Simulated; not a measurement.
**Single-point calculation of EuCuP**

System: EuCuP (P6₃/mmc, 6 atoms in the cell).
Method: DFT PBE, scalar-relativistic, plane waves, PAW, spin-polarised.

The structure derives from a Materials Project entry. Figures and captions count atoms from 1; the log counts them from 0 in places.

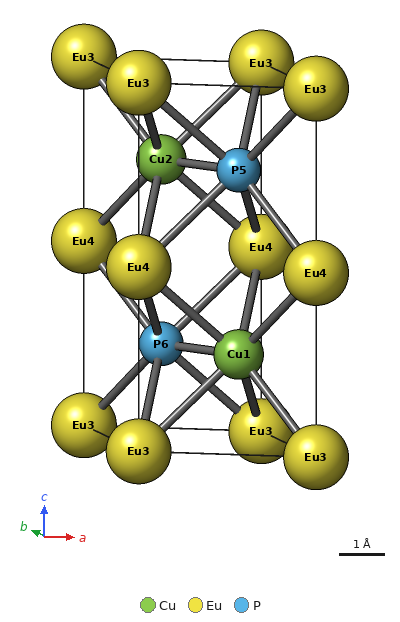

Figure 1. The structure (ball-and-stick view of the cell of the calculation, seen slightly off an axis; atoms are numbered from 1 in the order of the input). An atom can appear more than once, as a periodic image. Near neighbours in the periodic cell (some may lie outside the picture): Cu has 6 Eu at 3.13 Å and 3 P at 2.34 Å; Eu has 6 Cu at 3.13 Å and 6 P at 3.13 Å; P has 3 Cu at 2.34 Å and 6 Eu at 3.13 Å.

## The input
```yaml
crystal:
  lattice:
    - [4.05279571, 0.0, 0.0]
    - [-2.02639785, 3.50982404, 0.0]
    - [0.0, 0.0, 8.31693253]
  atoms:
    - { symbol: Cu, position: [0.6666666667, 0.3333333333, 0.25] }
    - { symbol: Cu, position: [0.3333333333, 0.6666666667, 0.75] }
    - { symbol: Eu, position: [0.0, 0.0, 0.0], spin: 7.0 }
    - { symbol: Eu, position: [0.0, 0.0, 0.5], spin: 7.0 }
    - { symbol: P, position: [0.6666666667, 0.3333333333, 0.75] }
    - { symbol: P, position: [0.3333333333, 0.6666666667, 0.25] }
basis:
  ecutwfc: 420
kpoints:
  mp_grid: { grid: [6, 6, 2] }
hamiltonian:
  xc: pbe
scf:
  occupations: { method: gaussian, width: 0.1 }
  lower_state_search: "off"
output:
  forces: true
  stress: true
  eigenvalues: true
  populations: true
  hubbard: { sites: [{ species: Eu, l: f }] }
magnetization:
  spin_polarized: true
```

Machine: 8 threads of Intel Xeon (Granite Rapids), 32 GiB of memory available, shared host.

Launched with:
```bash
dft run input.yaml --threads 8 --pin off --max-ram 14336MiB --backend cpu --events-out ev --progress --plain --runs-dir out
```

## Log
```
Eu: projections on atomic orbitals take those of the free atom [Kr 4d10] 4f7 5s2 5p6 5d0 6s2, of charge +0.00 (hamiltonian.pseudopotentials.projection_atoms); the dataset's partial waves leave at most 1.0e-3 of an orbital's norm unspanned inside its sphere
Engine: dft, x86_64-unknown-linux-gnu
Pseudopotentials: kind: paw
Pseudopotential: Cu, paw, valence charge 19, recommended cutoff 420 eV (normal), Cu.paw
Pseudopotential: Eu, paw, valence charge 17, recommended cutoff 420 eV (normal), Eu.paw
Pseudopotential: P, paw, valence charge 5, recommended cutoff 420 eV (normal), P.paw
Functional definition: PBE
  parameter kappa = 0.804
  parameter beta = 0.06672455060314922
  exchange = pbe_x(kappa = kappa, mu = beta*pi^2/3)
  correlation = pbe_c(beta = beta)
Crystal: 6 atoms, lattice volume = 118.305 Å³
Basis set: ecut = 420 eV, 2307 PW (Γ), exchange–correlation on 60×60×120 points (8 copies of the dense FFT grid, shifted against one another)
Bands: 58, of which v1, the nominal top of the filled ones, is band 41 counted from 1 (40 counted from 0)
Symmetry: 24 space group operations
Space group: P63/mmc (ITA 194), of the structure as read, at distance tolerance 4.9e-5 Å
Magnetic group: BNS 194.263 (UNI 1493), of the structure as read, at distance tolerance 4.9e-5 Å
k-points: 14 of 72
Non-local potential: Cu, projectors of the file, l = 0: 3, l = 1: 2, l = 2: 3, l = 3: 1
Non-local potential: Eu, projectors of the file, l = 0: 3, l = 1: 2, l = 2: 2, l = 3: 3
Non-local potential: P, projectors of the file, l = 0: 2, l = 1: 2, l = 2: 2
PAW form: soft (Blöchl's): semilocal exchange-correlation on the pseudo side does not see the compensation charge
PAW one-centre angular grid: Cu, 590 points (default); XC on 64 Gauss nodes
PAW one-centre angular grid: Eu, 590 points (default); XC on 64 Gauss nodes
PAW one-centre angular grid: P, 110 points (default); XC on 64 Gauss nodes
Initial density: superposition of atomic densities (chi_scale 0.1, normalization cell)
Starting moments: Σ|m| = 14 μB on 2 of 6 sites
Initial wavefunctions: pseudopotential atomic-orbital guess
Functional: x = pbe(κ = 0.804, μ = 0.2195149727645171), c = pbe(β = 0.06672455060314922)
SCF iter   1: F=—  HF=-32301.954285 eV  |F-HF|=—  |Δ(HF+E_count)|=         —  Δρ=3.07e-1 (↑3.07e-1 ↓2.34e-1)  dr2=8.97e1  dr2_m=5.60e1  M=14.727 μB ∫|m|=15.615 μB  β_m=1.00  ethr=3.10e-3  ⟨swp⟩=6.5  Hψ=6115  notcnv=0
preconditioner: auto → Kerker (q_TF=auto, 2.567 Å⁻¹)  [metal: Δε(μ)=0.047 eV  Ē_g=8.411 eV  σ=0.100 eV  W_gap=0.26  n_scr=36 (ndim 8)  ℏωp=26.9 eV  f_vac=0.000  D(μ)=5.14/eV (n_scr^D=36)]
spin=Collinear: Kerker preconditioning applied to the charge; magnetization (m = ρ↑ − ρ↓) channel mixes plain (no charge-response kernel on spin).
SCF iter   2: F=—  HF=-32287.094279 eV  |F-HF|=—  |Δ(HF+E_count)|=    1.49e1  Δρ=8.90e-2 (↑8.90e-2 ↓6.41e-2)  dr2=1.67e1  dr2_m=2.61e-1  M=13.786 μB ∫|m|=14.008 μB  β_m=0.30  ethr=3.10e-3  ⟨swp⟩=4.0  Hψ=4798  notcnv=0  defer=136
SCF iter   3: F=—  HF=-32292.514808 eV  |F-HF|=—  |Δ(HF+E_count)|=    5.42e0  Δρ=6.42e-2 (↑6.42e-2 ↓1.81e-2)  dr2=2.73e0  dr2_m=1.62e0  M=14.065 μB ∫|m|=14.598 μB  β_m=1.00  ethr=3.10e-3  ⟨swp⟩=3.2  Hψ=3746  notcnv=0  defer=143
SCF iter   4: F=—  HF=-32295.710603 eV  |F-HF|=—  |Δ(HF+E_count)|=    3.20e0  Δρ=3.31e-2 (↑3.31e-2 ↓1.03e-2)  dr2=1.70e0  dr2_m=2.30e-1  M=14.040 μB ∫|m|=14.413 μB  β_m=1.00  ethr=3.10e-3  ⟨swp⟩=2.7  Hψ=2514  notcnv=0  defer=141
SCF iter   5: F=—  HF=-32299.853105 eV  |F-HF|=—  |Δ(HF+E_count)|=    4.14e0  Δρ=1.92e-1 (↑1.92e-1 ↓1.20e-2)  dr2=3.97e1  dr2_m=1.01e1  M=11.260 μB ∫|m|=11.426 μB  β_m=0.30  ethr=2.08e-3  ⟨swp⟩=4.7  Hψ=4611  notcnv=0  defer=140
SCF iter   6: F=—  HF=-32298.719747 eV  |F-HF|=—  |Δ(HF+E_count)|=    1.13e0  Δρ=2.86e-2 (↑2.86e-2 ↓2.08e-2)  dr2=4.89e-1  dr2_m=5.29e-1  M=13.976 μB ∫|m|=14.251 μB  β_m=1.00  ethr=2.08e-3  ⟨swp⟩=3.9  Hψ=3944  notcnv=0  defer=135
SCF iter   7: F=—  HF=-32299.250518 eV  |F-HF|=—  |Δ(HF+E_count)|=   5.31e-1  Δρ=3.41e-2 (↑3.41e-2 ↓7.20e-3)  dr2=1.39e0  dr2_m=2.75e-1  M=14.062 μB ∫|m|=14.430 μB  β_m=1.00  ethr=5.96e-4  ⟨swp⟩=3.7  Hψ=3156  notcnv=0  defer=142
SCF iter   8: F=—  HF=-32299.938329 eV  |F-HF|=—  |Δ(HF+E_count)|=   6.88e-1  Δρ=2.82e-2 (↑2.82e-2 ↓6.24e-3)  dr2=1.04e0  dr2_m=1.72e-1  M=14.044 μB ∫|m|=14.377 μB  β_m=0.30  ethr=5.96e-4  ⟨swp⟩=2.6  Hψ=2423  notcnv=0  defer=142
Mixer restart at iter 8: flushing history
spin-set hold released at iteration 8 (site moments contracting): the magnetisation degrees of freedom join the quasi-Newton model from the next iteration; the mixer history was flushed
SCF iter   9: F=—  HF=-32300.073200 eV  |F-HF|=—  |Δ(HF+E_count)|=   1.35e-1  Δρ=2.67e-2 (↑2.67e-2 ↓3.72e-3)  dr2=6.08e-1  dr2_m=2.39e-1  M=13.914 μB ∫|m|=14.113 μB  β_m=0.27  ethr=5.96e-4  ⟨swp⟩=4.1  Hψ=3429  notcnv=0  defer=141
SCF iter  10: F=—  HF=-32300.104434 eV  |F-HF|=—  |Δ(HF+E_count)|=   3.12e-2  Δρ=1.14e-2 (↑1.14e-2 ↓3.42e-3)  dr2=2.12e-1  dr2_m=2.41e-2  M=14.008 μB ∫|m|=14.322 μB  β_m=0.35  ethr=5.96e-4  ⟨swp⟩=3.1  Hψ=2608  notcnv=0  defer=141
SCF iter  11: F=—  HF=-32300.207600 eV  |F-HF|=—  |Δ(HF+E_count)|=   1.03e-1  Δρ=5.35e-3 (↑5.35e-3 ↓4.53e-3)  dr2=7.84e-2  dr2_m=1.74e-3  M=13.994 μB ∫|m|=14.287 μB  β_m=0.29  ethr=2.58e-4  ⟨swp⟩=2.3  Hψ=2496  notcnv=0  defer=141
SCF iter  12: F=—  HF=-32300.232528 eV  |F-HF|=—  |Δ(HF+E_count)|=   2.49e-2  Δρ=4.56e-3 (↑4.56e-3 ↓1.40e-3)  dr2=1.41e-2  dr2_m=8.57e-3  M=13.978 μB ∫|m|=14.267 μB  β_m=0.64  ethr=9.57e-5  ⟨swp⟩=2.5  Hψ=2726  notcnv=0  defer=145
SCF iter  13: F=—  HF=-32300.236744 eV  |F-HF|=—  |Δ(HF+E_count)|=   4.22e-3  Δρ=3.36e-3 (↑3.36e-3 ↓4.43e-4)  dr2=9.26e-3  dr2_m=3.73e-3  M=13.983 μB ∫|m|=14.287 μB  β_m=0.82  ethr=1.73e-5  ⟨swp⟩=2.0  Hψ=2022  notcnv=0  defer=145
SCF iter  14: F=—  HF=-32300.236678 eV  |F-HF|=—  |Δ(HF+E_count)|=   6.57e-5  Δρ=3.54e-4 (↑3.54e-4 ↓1.09e-4)  dr2=1.77e-4  dr2_m=3.45e-5  M=13.998 μB ∫|m|=14.325 μB  β_m=0.91  ethr=1.13e-5  ⟨swp⟩=2.1  Hψ=1979  notcnv=0  defer=145
SCF iter  15: F=—  HF=-32300.236705 eV  |F-HF|=—  |Δ(HF+E_count)|=   2.67e-5  Δρ=2.75e-4 (↑2.75e-4 ↓1.08e-4)  dr2=1.01e-4  dr2_m=2.25e-5  M=13.999 μB ∫|m|=14.331 μB  β_m=0.96  ethr=2.16e-7  ⟨swp⟩=2.2  Hψ=2051  notcnv=0  defer=145
SCF iter  16: F=—  HF=-32300.236703 eV  |F-HF|=—  |Δ(HF+E_count)|=   1.67e-6  Δρ=2.31e-5 (↑2.31e-5 ↓1.51e-5)  dr2=1.24e-6  dr2_m=1.52e-7  M=13.999 μB ∫|m|=14.333 μB  β_m=0.83  ethr=1.24e-7  ⟨swp⟩=2.0  Hψ=1867  notcnv=0  defer=145
SCF iter  17: F=—  HF=-32300.236713 eV  |F-HF|=—  |Δ(HF+E_count)|=   9.67e-6  Δρ=3.02e-5 (↑3.02e-5 ↓1.90e-5)  dr2=1.96e-6  dr2_m=1.69e-7  M=13.999 μB ∫|m|=14.334 μB  β_m=0.92  ethr=1.51e-9  ⟨swp⟩=2.2  Hψ=2685  notcnv=0  defer=146
SCF iter  18: F=—  HF=-32300.236713 eV  |F-HF|=—  |Δ(HF+E_count)|=   4.37e-8  Δρ=3.91e-5 (↑3.91e-5 ↓4.27e-6)  dr2=1.78e-6  dr2_m=4.00e-7  M=13.999 μB ∫|m|=14.333 μB  β_m=0.73  ethr=1.51e-9  ⟨swp⟩=2.2  Hψ=2164  notcnv=0  defer=146
SCF iter  19: F=—  HF=-32300.236713 eV  |F-HF|=—  |Δ(HF+E_count)|=   9.92e-8  Δρ=1.58e-5 (↑1.58e-5 ↓2.90e-6)  dr2=3.15e-7  dr2_m=6.09e-8  M=13.999 μB ∫|m|=14.333 μB  β_m=0.86  ethr=1.51e-9  ⟨swp⟩=1.0  Hψ=1478  notcnv=0  defer=146
SCF iter  20: F=-32300.236713 eV  HF=-32300.236713 eV  |F-HF|=4.73e-8  |Δ(HF+E_count)|=   1.34e-8  Δρ=5.32e-6 (↑5.32e-6 ↓1.40e-6)  dr2=4.02e-8  dr2_m=6.99e-9  M=13.999 μB ∫|m|=14.334 μB  ethr=1.22e-10  ⟨swp⟩=11.6  Hψ=7967  notcnv=0
SCF 1 converged in 20 iterations: F = -32300.236713 eV  dr2 = 4.02e-8
  greatest PAW one-centre occupation: 1.000 electrons in one spin orbital (limit 2), on the Cu atom at site 1 (counted from 0), in its partial waves of l = 0
```

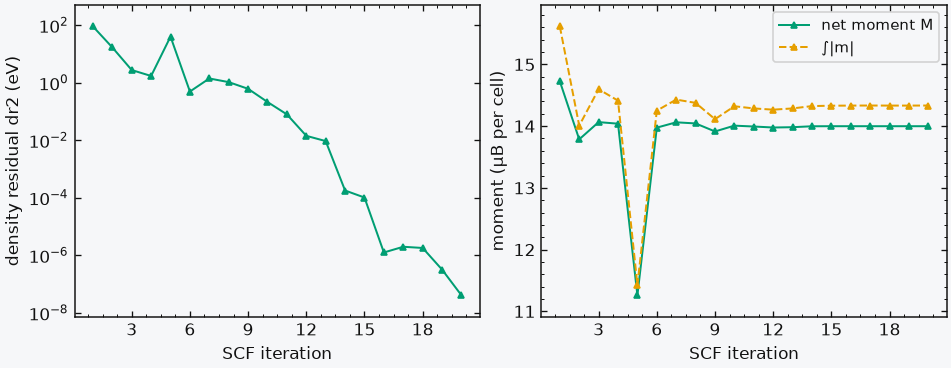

Figure 2. Convergence of the self-consistent field: density residual dr2 and magnetic moment against the SCF iteration. The residual falls unevenly and jumps up by a factor of two or more 2 times on the way down. The net moment goes from 14.7 to 14.0 μB per cell, with excursions between 11.3 and 14.7 on the way.

```
SCF converged after 20 iterations
Magnetization: 13.9993 μB (47.9996 up, 34.0004 down)
Absolute magnetization: 14.3362 μB (∫|ρ↑−ρ↓|, with the PAW one-centre terms)
Spin contamination: 0.0641 ħ² per cell (⟨S²⟩ above its minimum at these occupations)
Per-site moments (μB) at R_I (Å): [(-0.00826784941809188, 0.965201611166181), (-0.008267849418092221, 0.965201611166181), (6.732421648393612, 1.291214708367429), (6.732421648393609, 1.291214708367429), (-0.051101239782382055, 0.965201611166181), (-0.05110123978238269, 0.965201611166181)]
Free energy (F): -32300.236713 eV
Harris-Foulkes:  -32300.236713 eV  (|F-HF|=4.73e-8)
Internal energy: -32300.216456 eV  (E = F + TS)
E sigma→0 (E₀):  -32300.226584 eV
Entropy (-TS):   -0.020257 eV (-3.376 meV/atom)
Fermi energy:    12.596748 eV
--- Per-component energies (eV) ---
  E_band       = -802.363440
  E_kinetic    = 1454.775803
  E_local      = -14316.518291  (includes V_loc(G=0)·N_el)
  E_nonlocal   = 1773.224512
  E_hartree    = 6200.615660
  E_xc         = -664.154041
  E_vxc        = -768.313334  (∫ρ·V_xc dr)
  E_paw        = -17229.203006  (= ΣΔE_a)
  E_vpaw       = -1346.764424  (= ΣTr[D̂ρ^β])
  E_aug_tail   = 0.000561  (compensation charges beyond the density's cutoff)
  E_ewald      = -9518.957656
  E_smearing   = -0.020257  (= −TS)
  E_closure    = -0.000000  (closes the sum)
  Σ components = -32300.236713   (vs F -32300.236713, Δ=0.00e0)
--- Forces (eV/Å), atoms counted from 1 ---
  atom   1  Cu     0.00000000     0.00000000     0.00000000
  atom   2  Cu     0.00000000    -0.00000000     0.00000000
  atom   3  Eu     0.00000000     0.00000000     0.00000000
  atom   4  Eu     0.00000000     0.00000000     0.00000000
  atom   5  P     -0.00000000     0.00000000     0.00000000
  atom   6  P      0.00000000    -0.00000000     0.00000000
  max |Σ_I F_I| component: 5.55e-17 eV/Å
--- Stress (GPa, compression-positive) ---
       -0.636769       0.000000       0.000000
        0.000000      -0.636769       0.000000
        0.000000       0.000000      -1.009549
  P = ⅓ Tr σ = -0.7610 GPa (-7.610 kbar)
--- Band table (eV; the first three rows and the last of 28) ---
  k-point 0 ↑: bands = ["-100.5096", "-100.5096", "-57.8896", "-57.8895", "-57.8756", "-57.8756", "-57.8756", "-57.8756", "-28.6029", "-28.5973", "-7.5516", "-7.3308", "-7.2624", "-7.2624", "-7.2463", "-7.2463", "1.0994", "1.9235", "7.6466", "7.9790", "7.9790", "8.1975", "8.1975", "8.8347", "9.1608", "9.1608", "9.3251", "9.3251", "9.4136", "10.6315", "11.9160", "11.9160", "11.9234", "11.9234", "12.0650", "12.1803", "12.2726", "12.2802", "12.2802", "12.3106", "12.3106", "12.3483", "12.3483", "12.3486", "12.3492", "12.6126", "12.7395", "13.3500", "13.3500", "13.8166", "14.1636", "14.1636", "14.5955", "14.6247", "14.6247", "15.8645", "16.5929", "16.5929"]
  k-point 1 ↑: bands = ["-100.5096", "-100.5096", "-57.8895", "-57.8895", "-57.8756", "-57.8756", "-57.8756", "-57.8756", "-28.6001", "-28.6001", "-7.4436", "-7.4436", "-7.2543", "-7.2543", "-7.2543", "-7.2543", "1.4857", "1.4857", "8.0869", "8.0869", "8.0869", "8.0869", "8.3689", "8.3689", "9.2381", "9.2381", "9.2381", "9.2381", "9.7378", "9.7378", "11.9215", "11.9215", "11.9215", "11.9215", "12.0916", "12.0916", "12.2981", "12.2981", "12.3093", "12.3093", "12.3093", "12.3093", "12.3489", "12.3489", "12.6757", "12.6757", "12.6757", "12.6757", "13.9667", "13.9667", "14.8611", "14.8611", "14.8949", "14.8949", "14.8949", "14.8949", "16.0028", "16.0028"]
  k-point 2 ↑: bands = ["-100.5096", "-100.5096", "-57.8896", "-57.8895", "-57.8756", "-57.8756", "-57.8756", "-57.8756", "-28.5993", "-28.5939", "-7.5267", "-7.3405", "-7.3202", "-7.3146", "-7.2787", "-7.2621", "1.3753", "1.9848", "7.8873", "7.9203", "7.9331", "8.1060", "8.3119", "8.9535", "9.0497", "9.1766", "9.3069", "9.3861", "9.4578", "10.6292", "10.6859", "11.0382", "11.5547", "11.6126", "12.1766", "12.1810", "12.2703", "12.2822", "12.2952", "12.3104", "12.3162", "12.3188", "12.3308", "12.3493", "12.4335", "12.4759", "12.5168", "12.5697", "12.9019", "14.0095", "14.0754", "15.0487", "15.4299", "15.6752", "16.0086", "16.1706", "16.3506", "16.4815"]
  k-point 13 ↓: bands = ["-100.5375", "-100.5375", "-57.9109", "-57.9109", "-57.9050", "-57.9050", "-57.9049", "-57.9049", "-25.5423", "-25.5423", "-5.2202", "-5.2202", "-5.2088", "-5.2088", "-5.1048", "-5.1048", "2.4414", "2.4414", "7.3595", "7.3595", "8.6937", "8.6937", "8.7351", "8.7351", "9.0304", "9.0304", "9.3515", "9.3515", "9.3774", "9.3774", "9.6146", "9.6146", "11.1958", "11.1958", "13.3647", "13.3647", "15.9873", "15.9873", "16.4749", "16.4749", "16.5433", "16.5433", "16.8665", "16.8665", "16.9102", "16.9102", "16.9652", "16.9652", "16.9951", "16.9951", "17.4846", "17.4846", "17.5651", "17.5651", "17.8236", "17.8236", "18.7276", "18.7276"]
--- Löwdin populations: 6 sites ---
  site symbol       q [e]    m [muB]
     0     Cu     18.3245    -0.0092
     1     Cu     18.3245    -0.0092
     2     Eu     17.0729     7.0752
     3     Eu     17.0729     7.0752
     4      P      5.4269    -0.1018
     5      P      5.4269    -0.1018
  spilling = 0.004286 (of n_electrons = 82.000000)
--- Occupation matrices: 2 shells (Löwdin-built; ε = 2.00e-2, provisional) ---
  Eu2 f_4F: site group D3d (-3m)
  Eu2 f_4F up     Tr n = 6.7548  λ = 0.943 0.943 0.948 0.975 0.980 0.980 0.987  [3× y(3x2-y2) 0.29 Eu(0.67) | 4× x(x2-3y2) 0.25 Eu(0.50)]
  Eu2 f_4F dn     Tr n = 0.0373  λ = 0.002 0.003 0.005 0.005 0.005 0.008 0.008  [7× z3 0.14 Eu(0.57)]
  Eu3 f_4F: site group D3d (-3m)
  Eu3 f_4F up     Tr n = 6.7548  λ = 0.943 0.943 0.948 0.975 0.980 0.980 0.987  [3× y(3x2-y2) 0.29 Eu(0.67) | 4× x(x2-3y2) 0.25 Eu(0.50)]
  Eu3 f_4F dn     Tr n = 0.0373  λ = 0.002 0.003 0.005 0.005 0.005 0.008 0.008  [7× z3 0.14 Eu(0.57)]
  Tr n, λ and their labels are of the run-group-symmetrised matrices; stabiliser: 24 of 48 elements of G0×{1,Θ} (closed), max defect 5.4e-15 at τ = 4.2e-3
```

## File populations.tsv
```
# site	symbol	l	j	q_up	q_dn
# orbitals = lowdin
# n_electrons = 82.000000
# spilling = 0.004286
# projection_atom_Eu: [Kr 4d10] 4f7 5s2 5p6 5d0 6s2
0	Cu	0_3S	-	0.994624	0.994435
0	Cu	0_4S	-	0.324055	0.317882
0	Cu	1_3P	-	2.998325	2.997849
0	Cu	2_3D	-	4.840623	4.856701
1	Cu	0_3S	-	0.994624	0.994435
1	Cu	0_4S	-	0.324055	0.317882
1	Cu	1_3P	-	2.998325	2.997849
1	Cu	2_3D	-	4.840623	4.856701
2	Eu	0_5S	-	0.972962	0.976376
2	Eu	0_6S	-	0.242698	0.206680
2	Eu	1_5P	-	2.991868	2.986541
2	Eu	2_5D	-	1.111695	0.791916
2	Eu	3_4F	-	6.754811	0.037332
3	Eu	0_5S	-	0.972962	0.976376
3	Eu	0_6S	-	0.242698	0.206680
3	Eu	1_5P	-	2.991868	2.986541
3	Eu	2_5D	-	1.111695	0.791916
3	Eu	3_4F	-	6.754811	0.037332
4	P	0_3S	-	0.707325	0.717743
4	P	1_3P	-	1.955231	2.046615
5	P	0_3S	-	0.707325	0.717743
5	P	1_3P	-	1.955231	2.046615
```

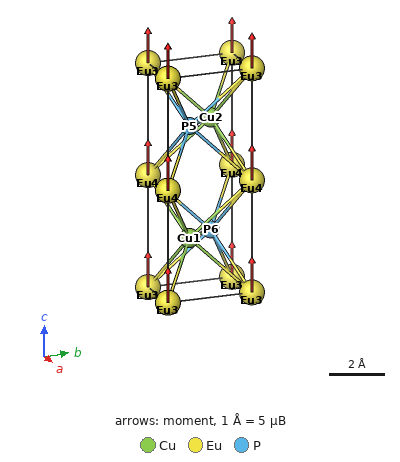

Figure 3. Magnetic moments of the sites as red arrows (ball-and-stick view of the cell of the calculation, seen slightly off an axis; atoms are numbered from 1 in the order of the input); small moments hardly show. The run is collinear, so the axis drawn is arbitrary. Site moments: Eu3, Eu4 (6.73 μB); P5, P6 (−0.05 μB). They are counted near the atoms and needn't add up to the moment of the cell.

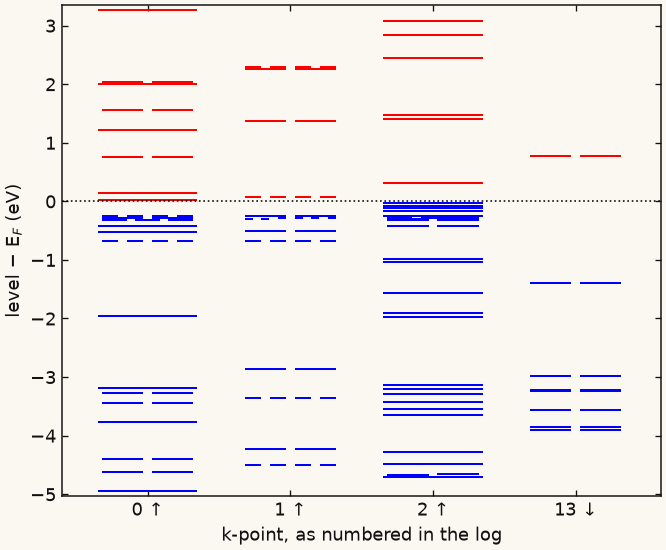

Figure 4. Kohn–Sham levels near the Fermi level (dotted) at the few k-points that the log prints; levels within 0.02 eV of each other stand side by side. The system is metallic on the full mesh.

## Results in brief

| quantity | value |
| --- | --- |
| outcome | converged |
| space group (tolerance 0.01 Å) | P6₃/mmc (194) |
| electrons treated | 82 |
| free energy | −32300.2367 eV |
| Fermi energy | 12.597 eV |
| gap on the k-point mesh | none (metallic) |
| net moment of the cell | 14.00 μB |
| integrated absolute moment | 14.34 μB |
| pressure | −0.76 GPa |
| largest force (length of the vector) | under 0.001 eV/Å |
| wall time | 3 s (CPU time 18 s) |
| peak memory | 0.75 GiB |

The electronic state found may not be the lowest one.
